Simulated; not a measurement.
# TiC: a listed cell, distorted in several ways

Aim: see how energy, forces, stress and gap of TiC answer to random distortions, further strains and shifts, swapped elements, distortions that keep the symmetry, other functionals. Nothing is relaxed unless a step says so.

Program: an electronic-structure code. Level of theory: DFT PBE, scalar-relativistic, plane waves, PAW. These are calculated values, not measurements.

## Step 1: The starting structure

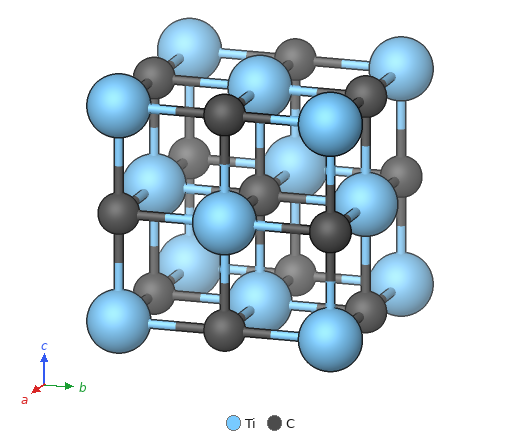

Start, viewed slightly off an axis; titanium blue, carbon dark grey. Atoms on the faces are drawn again on the opposite ones. The cell drawn here is the conventional one, which holds 4 of the cells typed in the input.

Coordinates:

```
CELL_PARAMETERS angstrom
0.00000 2.16400 2.16400
2.16400 0.00000 2.16400
2.16400 2.16400 0.00000
ATOMIC_POSITIONS crystal
Ti 0.00000 0.00000 0.00000
C 0.50000 0.50000 0.50000
```

The structure comes from the Crystallography Open Database.

## Step 2: Random moves and strain, cell strained

Against the listed cell: strain xx, yy, zz, yz, xz, xy = +2.5, +2.9, +2.8, +0.5, -0.2, -0.3 %; atoms moved by 0.25 Å root mean square, at most 0.25 Å.

input.yaml

```yaml
crystal:
  lattice:
    - [-0.01021408, 2.2374678, 2.23588808]
    - [2.21407496, 0.00478244, 2.22089156]
    - [2.21221392, 2.22061024, 0.00664348]
  atoms:
    - { symbol: Ti, position: [0.0928119224, -0.037530037, 0.0023267098] }
    - { symbol: C, position: [0.4071880776, 0.537530037, 0.4976732902] }
basis:
  ecutwfc: 420
kpoints:
  mp_grid: { grid: [14, 14, 14] }
hamiltonian:
  xc: pbe
scf:
  occupations: { method: gaussian, width: 0.1 }
output:
  forces: true
  stress: true
  eigenvalues: true
  populations: true
```

Standard output (excerpt; [...] marks lines left out):

```text
Warning: RAYON_NUM_THREADS=1 ignored (pool sized by the plan → 1); use --threads N
[...]
Pseudopotentials: kind: paw
Pseudopotential: Ti, paw, valence charge 12, recommended cutoff 420 eV (normal), Ti.paw
Pseudopotential: C, paw, valence charge 4, recommended cutoff 420 eV (normal), C.paw
Functional definition: PBE
[...]
Crystal: 2 atoms, lattice volume = 21.980 Å³
Basis set: ecut = 420 eV, 411 PW (Γ), exchange–correlation on 48×48×48 points (8 copies of the dense FFT grid, shifted against one another)
Bands: 12, of which v1, the nominal top of the filled ones, is band 8 counted from 1 (7 counted from 0)
Symmetry: 1 space group operations
Space group: P1 (ITA 1), of the structure as read, at distance tolerance 2.8e-5 Å
k-points: 1376 of 2744 (time reversal used)
[...]
SCF iter   1: F=—  HF=-2751.282369 eV  |F-HF|=—  |Δ(HF+E_count)|=         —  Δρ=5.02e-3  dr2=4.18e-3  ethr=1.77e-3  ⟨swp⟩=4.4  Hψ=83236  notcnv=0
[...]
SCF iter   6: F=-2751.281809 eV  HF=-2751.281809 eV  |F-HF|=2.92e-10  |Δ(HF+E_count)|=   4.71e-9  Δρ=1.96e-6  dr2=3.16e-10  ethr=3.84e-11  ⟨swp⟩=1.8  Hψ=50305  notcnv=0
[...]
SCF converged after 6 iterations
Free energy (F): -2751.281809 eV
[...]
E sigma→0 (E₀):  -2751.281809 eV
Fermi energy:    13.359230 eV
[...]
--- Forces (eV/Å), atoms counted from 1 ---
  atom   1  Ti     0.50423850    -4.04472221    -1.16247008
  atom   2  C     -0.50423880     4.04471234     1.16247136
[...]
--- Stress (GPa, compression-positive) ---
       -6.293022       5.284199       2.746258
        5.284197      30.649113      -8.453905
        2.746258      -8.453906       1.241279
  P = ⅓ Tr σ = 8.5325 GPa (85.325 kbar)
--- Band table (eV; the first three rows and the last of 1376) ---
  k-point 0: bands = ["-43.1951", "-19.3369", "-19.3091", "-19.2973", "1.5381", "11.7554", "11.9364", "12.1745", "14.2027", "14.8792", "17.8153", "18.4100"]
[...]
--- Löwdin populations: 2 sites ---
  site symbol       q [e]
     0     Ti     11.1402
     1      C      4.8117
  spilling = 0.003008 (of n_electrons = 16.000000)
```

Run time: 70 s. Hardware: 1 thread of an Arm CPU, shared host; peak memory 0.72 GiB.

Per atom:

```csv
atom,Löwdin electrons
Ti1,11.14
C2,4.81
```

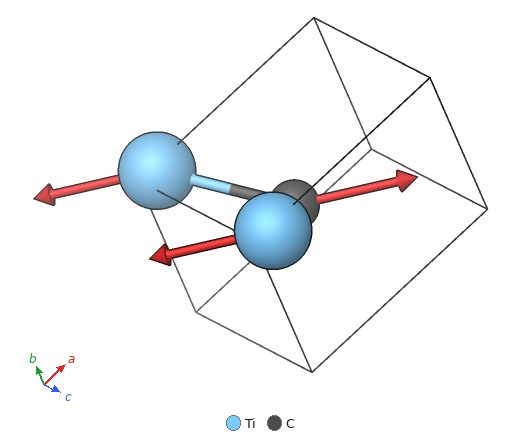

The distorted cell with the forces as red arrows; the longest stands for 4.24 eV/Å.

## Step 3: Strain and moves within a subgroup

What differs from the listed cell: strain xx, yy, zz, yz, xz, xy = -0.1, -0.1, -0.1, +6.0, -6.0, -6.0 %.

input.yaml

```yaml
crystal:
  lattice:
    - [-0.25968, 2.29256324, 2.29256324]
    - [2.03288324, 0.0, 2.03288324]
    - [2.03288324, 2.03288324, 0.0]
  atoms:
    - { symbol: Ti, position: [0.0, 0.0, 0.0] }
    - { symbol: C, position: [0.5, 0.5, 0.5] }
basis:
  ecutwfc: 420
kpoints:
  mp_grid: { grid: [16, 15, 15] }
hamiltonian:
  xc: pbe
scf:
  occupations: { method: gaussian, width: 0.1 }
output:
  forces: true
  stress: true
  eigenvalues: true
```

Standard output (excerpt; [...] marks lines left out):

```text
Warning: crystal.symmetry: narrowed to the stabiliser of the k-point mesh — unitary ops 12 → 4; excluded 8 operations that carry a point of the 16×15×15 mesh (shift [0, 0, 0]) off the mesh (the run samples exactly the mesh kpoints.mp_grid names, as under crystal.symmetry.detect: false, [...]
Warning: RAYON_NUM_THREADS=1 ignored (pool sized by the plan → 1); use --threads N
[...]
[... 4 set-up lines as earlier in the session ...]
[...]
Crystal: 2 atoms, lattice volume = 20.022 Å³
Basis set: ecut = 420 eV, 381 PW (Γ), exchange–correlation on 48×40×40 points (8 copies of the dense FFT grid, shifted against one another)
Bands: 12, of which v1, the nominal top of the filled ones, is band 8 counted from 1 (7 counted from 0)
Symmetry: 4 space group operations
k-points: 968 of 3600
[...]
SCF iter   1: F=—  HF=-2751.786802 eV  |F-HF|=—  |Δ(HF+E_count)|=         —  Δρ=6.11e-3  dr2=6.99e-3  ethr=1.77e-3  ⟨swp⟩=4.2  Hψ=57577  notcnv=0
[...]
SCF iter   6: F=-2751.785328 eV  HF=-2751.785328 eV  |F-HF|=1.51e-10  |Δ(HF+E_count)|=   2.77e-9  Δρ=1.70e-6  dr2=3.46e-10  ethr=5.67e-11  ⟨swp⟩=1.9  Hψ=37928  notcnv=0
[...]
SCF converged after 6 iterations
Free energy (F): -2751.785328 eV
[...]
E sigma→0 (E₀):  -2751.784647 eV
Entropy (-TS):   -0.001362 eV (-0.681 meV/atom)
Fermi energy:    15.201319 eV
[...]
--- Forces (eV/Å), atoms counted from 1 ---
  atom   1  Ti     0.00000000    -0.00000000     0.00000000
  atom   2  C      0.00000000     0.00000000    -0.00000000
[...]
--- Stress (GPa, compression-positive) ---
        4.779262      22.414063      22.414063
       22.414063       4.794337     -22.464685
       22.414063     -22.464685       4.794337
  P = ⅓ Tr σ = 4.7893 GPa (47.893 kbar)
--- Band table (eV; the first three rows and the last of 968) ---
  k-point 0: bands = ["-41.4992", "-17.6270", "-17.4369", "-17.4369", "2.4386", "14.5458", "15.5125", "15.9957", "15.9957", "17.0961", "17.0961", "17.3201"]
[...]
```

Wall time 18 s (1 thread of an Arm CPU, shared host); peak memory 0.51 GiB.

## Step 4: A distortion that keeps the symmetry

What differs from the listed cell: strain xx, yy, zz, yz, xz, xy = +0.6, +0.6, +0.6, +0.0, +0.0, +0.0 %.

input.yaml

```yaml
crystal:
  lattice:
    - [0.0, 2.17758992, 2.17758992]
    - [2.17758992, 0.0, 2.17758992]
    - [2.17758992, 2.17758992, 0.0]
  atoms:
    - { symbol: Ti, position: [0.0, 0.0, 0.0] }
    - { symbol: C, position: [0.5, 0.5, 0.5] }
basis:
  ecutwfc: 420
kpoints:
  mp_grid: { grid: [16, 16, 16] }
hamiltonian:
  xc: pbe
scf:
  occupations: { method: gaussian, width: 0.1 }
output:
  forces: true
  stress: true
  eigenvalues: true
```

Standard output (excerpt; [...] marks lines left out):

```text
Warning: RAYON_NUM_THREADS=1 ignored (pool sized by the plan → 1); use --threads N
[...]
[... 4 set-up lines as earlier in the session ...]
[...]
Crystal: 2 atoms, lattice volume = 20.652 Å³
Basis set: ecut = 420 eV, 411 PW (Γ), exchange–correlation on 48×48×48 points (8 copies of the dense FFT grid, shifted against one another)
Bands: 12, of which v1, the nominal top of the filled ones, is band 8 counted from 1 (7 counted from 0)
Symmetry: 48 space group operations
Space group: Fm-3m (ITA 225), of the structure as read, at distance tolerance 2.7e-5 Å
k-points: 145 of 4096
[...]
SCF iter   1: F=—  HF=-2752.269021 eV  |F-HF|=—  |Δ(HF+E_count)|=         —  Δρ=3.67e-3  dr2=1.83e-3  ethr=1.77e-3  ⟨swp⟩=4.3  Hψ=8681  notcnv=0
[...]
SCF iter   6: F=-2752.268488 eV  HF=-2752.268488 eV  |F-HF|=5.82e-11  |Δ(HF+E_count)|=   1.02e-9  Δρ=7.38e-7  dr2=9.98e-11  ethr=2.65e-11  ⟨swp⟩=2.0  Hψ=5743  notcnv=0
[...]
SCF converged after 6 iterations
Free energy (F): -2752.268488 eV
[...]
E sigma→0 (E₀):  -2752.267454 eV
Entropy (-TS):   -0.002068 eV (-1.034 meV/atom)
Fermi energy:    14.409556 eV
[...]
--- Forces (eV/Å), atoms counted from 1 ---
  atom   1  Ti    -0.00000000     0.00000000    -0.00000000
  atom   2  C      0.00000000    -0.00000000     0.00000000
[...]
--- Stress (GPa, compression-positive) ---
       -3.724585      -0.000000      -0.000000
       -0.000000      -3.724585      -0.000000
       -0.000000       0.000000      -3.724585
  P = ⅓ Tr σ = -3.7246 GPa (-37.246 kbar)
--- Band table (eV; the first three rows and the last of 145) ---
  k-point 0: bands = ["-42.1812", "-18.2227", "-18.2227", "-18.2227", "2.0900", "15.1069", "15.1069", "15.1069", "16.0687", "16.0687", "16.0687", "16.1037"]
[...]
```

It took 3.5 s on 1 thread of an Arm CPU, shared host; peak memory 0.31 GiB.

## Step 5: One element swapped, cell strained: Ti → Zr, probe on a coarse mesh

The change: Zr takes all sites of Ti, and lengths are scaled by 1.038 as a first guess of the size; strain xx, yy, zz, yz, xz, xy = +3.7, +3.7, +3.7, +0.0, +0.0, +0.0 %.

input.yaml

```yaml
crystal:
  lattice:
    - [0.0, 2.3297591907, 2.3297591907]
    - [2.3297591907, 0.0, 2.3297591907]
    - [2.3297591907, 2.3297591907, 0.0]
  atoms:
    - { symbol: Zr, position: [0.0, 0.0, 0.0] }
    - { symbol: C, position: [0.5, 0.5, 0.5] }
basis:
  ecutwfc: 420
kpoints:
  mp_grid: { grid: [6, 6, 6] }
hamiltonian:
  xc: pbe
scf:
  occupations: { method: gaussian, width: 0.1 }
output:
  forces: true
  stress: true
  eigenvalues: true
```

Standard output (excerpt; [...] marks lines left out):

```text
[...]
SCF converged after 6 iterations
Free energy (F): -4436.467593 eV
[...]
E sigma→0 (E₀):  -4436.467366 eV
Entropy (-TS):   -0.000453 eV (-0.226 meV/atom)
Fermi energy:    15.250399 eV
[...]
--- Forces (eV/Å), atoms counted from 1 ---
  atom   1  Zr    -0.00000000     0.00000000    -0.00000000
  atom   2  C      0.00000000     0.00000000     0.00000000
[...]
--- Stress (GPa, compression-positive) ---
        7.582967       0.000000      -0.000000
       -0.000000       7.582967       0.000000
       -0.000000      -0.000000       7.582967
  P = ⅓ Tr σ = 7.5830 GPa (75.830 kbar)
--- Band table (eV; the first three rows and the last of 16) ---
  k-point 0: bands = ["-32.6906", "-10.3853", "-10.3853", "-10.3853", "3.9207", "16.2656", "16.2656", "16.2656", "16.4121", "16.4121", "16.4121", "18.1980"]
[...]
```

It took 0.98 s on 1 thread of an Arm CPU, shared host; peak memory 0.26 GiB.

## Step 6: Substitution of an element, cell strained: Ti → Zr

input.yaml, as its differences from that of step 5:

```diff
@@ -11,3 +11,3 @@
 kpoints:
-  mp_grid: { grid: [6, 6, 6] }
+  mp_grid: { grid: [16, 16, 16] }
 hamiltonian:
```

Standard output (excerpt; [...] marks lines left out):

```text
Warning: RAYON_NUM_THREADS=1 ignored (pool sized by the plan → 1); use --threads N
[...]
[... 1 set-up line as earlier in the session ...]
Pseudopotential: Zr, paw, valence charge 12, recommended cutoff 420 eV (normal), Zr.paw
[... 2 set-up lines as earlier in the session ...]
[...]
Crystal: 2 atoms, lattice volume = 25.291 Å³
Basis set: ecut = 420 eV, 531 PW (Γ), exchange–correlation on 48×48×48 points (8 copies of the dense FFT grid, shifted against one another)
Bands: 12, of which v1, the nominal top of the filled ones, is band 8 counted from 1 (7 counted from 0)
[... 1 set-up line as earlier in the session ...]
Space group: Fm-3m (ITA 225), of the structure as read, at distance tolerance 2.9e-5 Å
k-points: 145 of 4096
[...]
SCF iter   1: F=—  HF=-4436.478054 eV  |F-HF|=—  |Δ(HF+E_count)|=         —  Δρ=9.66e-4  dr2=1.12e-4  ethr=1.77e-3  ⟨swp⟩=5.0  Hψ=8741  notcnv=0
[...]
SCF iter   6: F=-4436.477834 eV  HF=-4436.477834 eV  |F-HF|=4.55e-12  |Δ(HF+E_count)|=   6.24e-9  Δρ=4.31e-7  dr2=1.95e-11  ethr=1.90e-10  ⟨swp⟩=2.0  Hψ=6269  notcnv=0
[...]
SCF converged after 6 iterations
Free energy (F): -4436.477834 eV
[...]
E sigma→0 (E₀):  -4436.476956 eV
Entropy (-TS):   -0.001756 eV (-0.878 meV/atom)
Fermi energy:    15.299468 eV
[...]
--- Forces (eV/Å), atoms counted from 1 ---
  atom   1  Zr    -0.00000000    -0.00000000     0.00000000
  atom   2  C      0.00000000     0.00000000     0.00000000
[...]
--- Stress (GPa, compression-positive) ---
        7.442765      -0.000000      -0.000000
       -0.000000       7.442765      -0.000000
        0.000000      -0.000000       7.442765
  P = ⅓ Tr σ = 7.4428 GPa (74.428 kbar)
--- Band table (eV; the first three rows and the last of 145) ---
  k-point 0: bands = ["-32.6849", "-10.3800", "-10.3800", "-10.3800", "3.9110", "16.2511", "16.2511", "16.2511", "16.4148", "16.4148", "16.4148", "18.2000"]
[...]
```

It took 4.1 s on 1 thread of an Arm CPU, shared host; peak memory 0.32 GiB.

## Step 7: Another functional, on a distorted cell: r2SCAN

The change: strain xx, yy, zz, yz, xz, xy = +1.3, +1.3, +1.3, +0.0, +0.0, +0.0 %.

input.yaml

```yaml
crystal:
  lattice:
    - [0.0, 2.19174248, 2.19174248]
    - [2.19174248, 0.0, 2.19174248]
    - [2.19174248, 2.19174248, 0.0]
  atoms:
    - { symbol: Ti, position: [0.0, 0.0, 0.0] }
    - { symbol: C, position: [0.5, 0.5, 0.5] }
basis:
  ecutwfc: 500
kpoints:
  mp_grid: { grid: [16, 16, 16] }
hamiltonian:
  xc: r2scan
scf:
  occupations: { method: gaussian, width: 0.1 }
output:
  forces: true
  stress: true
  eigenvalues: true
```

Standard output (excerpt; [...] marks lines left out):

```text
Warning: RAYON_NUM_THREADS=1 ignored (pool sized by the plan → 1); use --threads N
[...]
[... 1 set-up line as earlier in the session ...]
Pseudopotential: Ti, paw, valence charge 12, recommended cutoff 500 eV (meta_gga), Ti.paw
Pseudopotential: C, paw, valence charge 4, recommended cutoff 500 eV (meta_gga), C.paw
Functional definition: r2SCAN
[...]
Crystal: 2 atoms, lattice volume = 21.057 Å³
Basis set: ecut = 500 eV, 531 PW (Γ), exchange–correlation on 96×96×96 points (64 copies of the dense FFT grid, shifted against one another)
Bands: 12, of which v1, the nominal top of the filled ones, is band 8 counted from 1 (7 counted from 0)
[... 1 set-up line as earlier in the session ...]
Space group: Fm-3m (ITA 225), of the structure as read, at distance tolerance 2.8e-5 Å
k-points: 145 of 4096
[...]
SCF iter   1: F=—  HF=-2757.943697 eV  |F-HF|=—  |Δ(HF+E_count)|=         —  Δρ=1.95e-2  dr2=8.90e-2  dr2_τ=1.29e-1  ethr=1.77e-3  ⟨swp⟩=4.4  Hψ=9009  notcnv=0
[...]
SCF iter   6: F=-2757.991503 eV  HF=-2757.991503 eV  |F-HF|=4.30e-8  |Δ(HF+E_count)|=   4.37e-8  Δρ=1.87e-5  dr2=6.20e-8  dr2_τ=4.88e-9  ethr=6.25e-10  ⟨swp⟩=5.7  Hψ=7794  notcnv=0
[...]
SCF converged after 6 iterations
Free energy (F): -2757.991503 eV
[...]
E sigma→0 (E₀):  -2757.990485 eV
Entropy (-TS):   -0.002037 eV (-1.018 meV/atom)
Fermi energy:    14.141110 eV
[...]
--- Forces (eV/Å), atoms counted from 1 ---
  atom   1  Ti    -0.00000000     0.00000000    -0.00000000
  atom   2  C      0.00000000    -0.00000000     0.00000000
[...]
--- Stress (GPa, compression-positive) ---
       -9.318816      -0.000000       0.000000
        0.000000      -9.318816      -0.000000
       -0.000000       0.000000      -9.318816
  P = ⅓ Tr σ = -9.3188 GPa (-93.188 kbar)
--- Band table (eV; the first three rows and the last of 145) ---
  k-point 0: bands = ["-44.9723", "-19.9533", "-19.9533", "-19.9533", "1.0769", "14.9719", "14.9719", "14.9719", "15.7737", "15.7737", "15.7737", "15.7955"]
[...]
```

Wall time 7.5 s (1 thread of an Arm CPU, shared host); peak memory 0.39 GiB.

## Step 8: A distortion that keeps the symmetry

What differs from the listed cell: strain xx, yy, zz, yz, xz, xy = -0.2, -0.2, -0.2, +0.0, +0.0, +0.0 %.

input.yaml

```yaml
crystal:
  lattice:
    - [0.0, 2.1590228, 2.1590228]
    - [2.1590228, 0.0, 2.1590228]
    - [2.1590228, 2.1590228, 0.0]
  atoms:
    - { symbol: Ti, position: [0.0, 0.0, 0.0] }
    - { symbol: C, position: [0.5, 0.5, 0.5] }
basis:
  ecutwfc: 420
kpoints:
  mp_grid: { grid: [16, 16, 16] }
hamiltonian:
  xc: pbe
scf:
  occupations: { method: gaussian, width: 0.1 }
output:
  forces: true
  stress: true
  eigenvalues: true
  populations: true
```

Standard output (excerpt; [...] marks lines left out):

```text
Warning: RAYON_NUM_THREADS=1 ignored (pool sized by the plan → 1); use --threads N
[...]
[... 4 set-up lines as earlier in the session ...]
[...]
Crystal: 2 atoms, lattice volume = 20.128 Å³
Basis set: ecut = 420 eV, 411 PW (Γ), exchange–correlation on 48×48×48 points (8 copies of the dense FFT grid, shifted against one another)
Bands: 12, of which v1, the nominal top of the filled ones, is band 8 counted from 1 (7 counted from 0)
[... 2 set-up lines as earlier in the session ...]
k-points: 145 of 4096
[...]
SCF iter   1: F=—  HF=-2752.271030 eV  |F-HF|=—  |Δ(HF+E_count)|=         —  Δρ=3.78e-3  dr2=2.09e-3  ethr=1.77e-3  ⟨swp⟩=4.3  Hψ=8696  notcnv=0
[...]
SCF iter   6: F=-2752.270471 eV  HF=-2752.270471 eV  |F-HF|=8.46e-11  |Δ(HF+E_count)|=   1.98e-9  Δρ=8.88e-7  dr2=1.17e-10  ethr=3.67e-11  ⟨swp⟩=2.0  Hψ=5168  notcnv=0
[...]
SCF converged after 6 iterations
Free energy (F): -2752.270471 eV
[...]
E sigma→0 (E₀):  -2752.269462 eV
Entropy (-TS):   -0.002017 eV (-1.008 meV/atom)
Fermi energy:    14.847826 eV
[...]
--- Forces (eV/Å), atoms counted from 1 ---
  atom   1  Ti    -0.00000000    -0.00000000    -0.00000000
  atom   2  C      0.00000000    -0.00000000     0.00000000
[...]
--- Stress (GPa, compression-positive) ---
        2.644583      -0.000000      -0.000000
        0.000000       2.644583       0.000000
        0.000000      -0.000000       2.644583
  P = ⅓ Tr σ = 2.6446 GPa (26.446 kbar)
--- Band table (eV; the first three rows and the last of 145) ---
  k-point 0: bands = ["-41.6655", "-17.6952", "-17.6952", "-17.6952", "2.4098", "15.5558", "15.5558", "15.5558", "16.5393", "16.5393", "16.5393", "16.5983"]
[...]
--- Löwdin populations: 2 sites ---
  site symbol       q [e]
     0     Ti     11.1663
     1      C      4.7850
  spilling = 0.003045 (of n_electrons = 16.000000)
```

It took 4.3 s on 1 thread of an Arm CPU, shared host; peak memory 0.32 GiB.

By site:

```csv
atom,Löwdin electrons
Ti1,11.17
C2,4.78
```

## Step 9: Random moves and strain, cell strained

Against the listed cell: strain xx, yy, zz, yz, xz, xy = +3.3, -0.6, +2.0, -3.0, +0.1, +1.5 %; atoms moved by 0.25 Å root mean square, at most 0.25 Å.

input.yaml

```yaml
crystal:
  lattice:
    - [0.03499188, 2.086096, 2.14255476]
    - [2.2368186, -0.03194064, 2.20948728]
    - [2.26778544, 2.18399536, -0.06290748]
  atoms:
    - { symbol: Ti, position: [-0.0528049908, 0.0318530499, 0.0787569316] }
    - { symbol: C, position: [0.5528049908, 0.4681469501, 0.4212430684] }
basis:
  ecutwfc: 420
kpoints:
  mp_grid: { grid: [14, 14, 14] }
hamiltonian:
  xc: pbe
scf:
  occupations: { method: gaussian, width: 0.1 }
output:
  forces: true
  stress: true
  eigenvalues: true
```

Standard output (excerpt; [...] marks lines left out):

```text
Warning: RAYON_NUM_THREADS=1 ignored (pool sized by the plan → 1); use --threads N
[...]
[... 4 set-up lines as earlier in the session ...]
[...]
Crystal: 2 atoms, lattice volume = 21.199 Å³
Basis set: ecut = 420 eV, 411 PW (Γ), exchange–correlation on 40×48×48 points (8 copies of the dense FFT grid, shifted against one another)
Bands: 12, of which v1, the nominal top of the filled ones, is band 8 counted from 1 (7 counted from 0)
[... 2 set-up lines as earlier in the session ...]
k-points: 1376 of 2744 (time reversal used)
[...]
SCF iter   1: F=—  HF=-2751.027200 eV  |F-HF|=—  |Δ(HF+E_count)|=         —  Δρ=5.68e-3  dr2=3.54e-3  ethr=1.77e-3  ⟨swp⟩=4.3  Hψ=83516  notcnv=0
[...]
SCF iter   6: F=-2751.026693 eV  HF=-2751.026693 eV  |F-HF|=1.89e-10  |Δ(HF+E_count)|=   1.65e-8  Δρ=3.19e-6  dr2=1.07e-9  ethr=1.23e-10  ⟨swp⟩=1.9  Hψ=52203  notcnv=0
[...]
SCF converged after 6 iterations
Free energy (F): -2751.026693 eV
[...]
E sigma→0 (E₀):  -2751.026495 eV
Entropy (-TS):   -0.000397 eV (-0.198 meV/atom)
Fermi energy:    13.918950 eV
[...]
--- Forces (eV/Å), atoms counted from 1 ---
  atom   1  Ti    -5.99741228    -0.69599174     0.26584266
  atom   2  C      5.99739061     0.69599451    -0.26584582
[...]
--- Stress (GPa, compression-positive) ---
       57.486884      -8.368543       4.207301
       -8.368546       5.616638      10.628862
        4.207303      10.628862      -3.619564
  P = ⅓ Tr σ = 19.8280 GPa (198.280 kbar)
--- Band table (eV; the first three rows and the last of 1376) ---
  k-point 0: bands = ["-42.4720", "-18.6446", "-18.5869", "-18.5296", "2.0042", "12.0522", "12.4444", "12.7619", "14.7252", "15.8554", "18.5372", "19.0377"]
[...]
```

It took 50 s on 1 thread of an Arm CPU, shared host; peak memory 0.71 GiB.

## Step 10: All points side by side

| step | case | energy (meV/atom) | pressure (GPa) | largest force (eV/Å) | gap on the mesh (eV) |
| --- | --- | --- | --- | --- | --- |
|  | listed cell, run earlier | 0 | 0.9 | 0.00 | 0.00 |
| 2 | random moves and strain, cell strained | +494.6* | 8.5 | 4.24 | 0.63 |
| 3 | strain and moves within a subgroup | +243.2* | 4.8 | 0.00 | 0.00 |
| 4 | a distortion that keeps the symmetry | +1.8 | -3.7 | 0.00 | 0.00 |
| 6 | substitution of an element, cell strained: Ti → Zr | n/a | 7.4 | 0.00 | 0.00 |
| 7 | another functional, on a distorted cell: r2SCAN | n/a | -9.3 | 0.00 | 0.00 |
| 8 | a distortion that keeps the symmetry | +0.8 | 2.6 | 0.00 | 0.00 |
| 9 | random moves and strain, cell strained | +622.2* | 19.8 | 6.04 | 0.00 |

Energies are counted from the listed cell, with the smearing taken to zero; a star marks another k mesh, which can shift energies by itself, so starred rows don't rank against the others. Other atoms or functionals have another zero of energy (n/a). A gap of 0.00 means none on the mesh at this level.

**Reading.** At the listed geometry the pressure is 0.9 GPa and the largest force 0.00 eV/Å: close to this functional's equilibrium. The lowest comparable point ties with the listed cell within 3 meV/atom. The costliest is step 9, at 622 meV/atom. Among the distorted cells of the listed formula and level the largest force, 6.04 eV/Å, comes in step 9, shared by 2 atoms. Among the distorted cells of the listed formula and level the gap runs from none (metal) to 0.63 eV.

These are semilocal Kohn-Sham gaps, which aren't the measured quantity.
